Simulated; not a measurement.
# Phonons of Ca₂Si

Ca₂Si (space group Fm3̄m, No. 225); a = 7.002 Å. The phonons were computed with LDA from force constants that density-functional perturbation theory gave on 2 × 2 × 2 wavevectors (a plane-wave cutoff of 420 eV and 8 × 8 × 8 k-points), at the computed lattice constants. The density of states is smoothed a little.

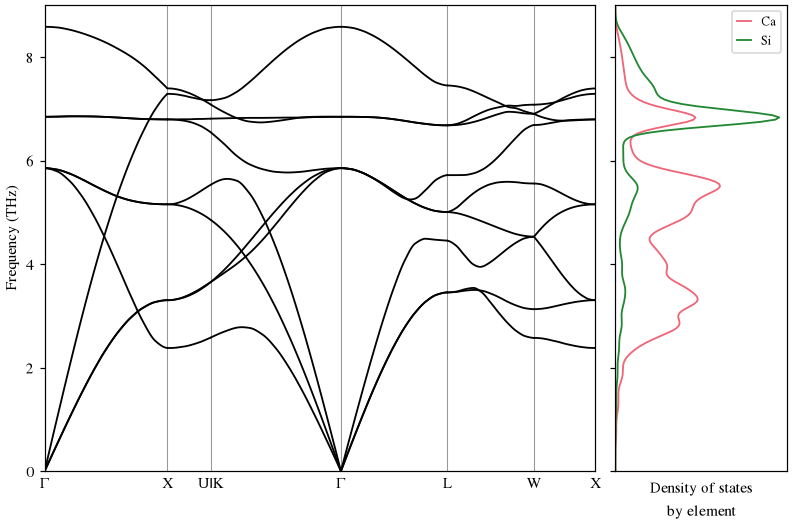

In the lowest 30 % of the frequency range Ca has 82 % of the density of states, in the highest quarter Si has 68 %. Half of the modes lie below 5.40 THz, and the density of states is highest near 6.84 THz. With these modes the heat capacity at 300 K is 94 % of the Dulong–Petit value. Close to Γ the long-range electric field of the longitudinal optical vibrations matters: towards X the highest mode starts at 8.59 THz, while without that field no zone-centre mode would lie above 6.85 THz.

```
point                                    frequencies (THz)
    Γ                0.00 (3×), 5.85 (3×), 6.85 (2×), 8.59
    X    2.38, 3.30 (2×), 5.16 (2×), 6.80 (2×), 7.29, 7.40
 U, K  2.58, 3.65 (2×), 4.85, 5.53, 6.55, 6.81, 7.08, 7.17
    L    3.45 (2×), 4.45, 5.01 (2×), 5.72, 6.68 (2×), 7.45
    W   2.58, 3.13, 4.53 (2×), 5.56, 6.69, 6.90 (2×), 7.08
```

Whether Ca₂Si takes this structure at room conditions isn't tested here.

Cost of the run (DFPT phonons, LDA, Ca2Si, 3 atoms, k-mesh 8×8×8, cutoff 420 eV, q-mesh 2×2×2): 25 s of wall time on 4 threads of Arm Neoverse V2, shared host.
